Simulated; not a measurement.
# Effective band structure of TlPd₃

TlPd₃, tetragonal, space group I4/mmm (No. 139), with a = 4.146 Å and c = 7.497 Å. Its primitive cell is four times as large as that of a simpler lattice with one atom a cell, if the elements that take turns on its sites are counted as one. Each dot is a state; its area is the share of a small-cell state that it holds at that k. Computed with r²SCAN (a plane-wave cutoff of 500 eV and 12 × 12 × 12 k-points). Zero is the Fermi level. Labels are those of the small cell's zone, taken as ideal.

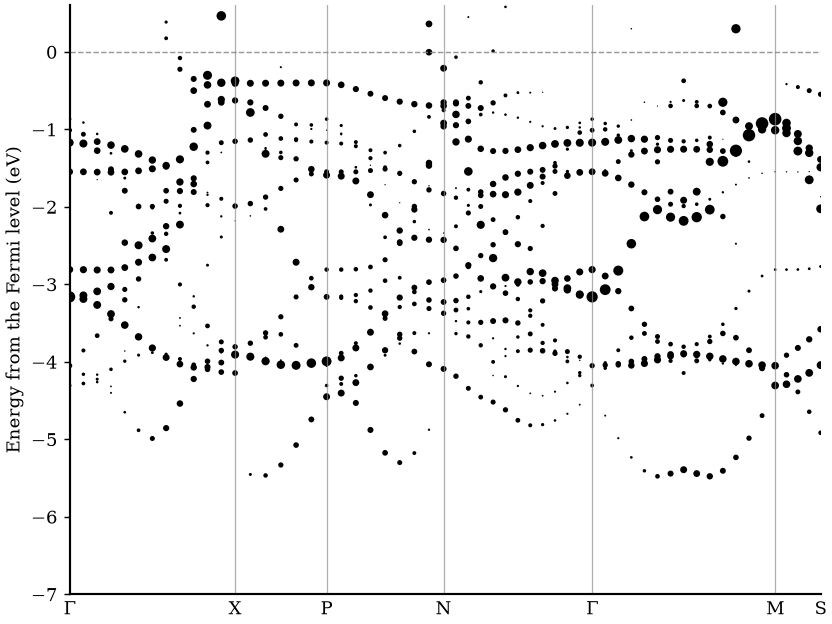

Levels that hold at least 0.8 of a state, those at one energy counted together, carry 11 % of the filled weight down to −5.0 eV, fragments under one half 58 %. So most of the filled weight in this range is shared among several levels. Deeper bands aren't counted, and may be mixed less or more.

## Exercises

1. Why are some of the bands faint?

## Answers

1. The true cell is four times as large, so four wave vectors of the small cell fold onto one, and the order mixes their states. A state's shares over them add up to one. A state that is faint here has its weight at the others.

At this cell the functional itself gives a pressure of 4 GPa. Spin–orbit coupling is left out. It splits the 6p states of Tl by over 1 eV, so the real states there look different.

Measured cost: 64 s on 2 threads of Arm Neoverse V2, shared host (SCF, states at listed k-points, bands and DOS, r2SCAN, TlPd3, 4 atoms, k-mesh 12×12×12, cutoff 500 eV, dense mesh 16×16×16).
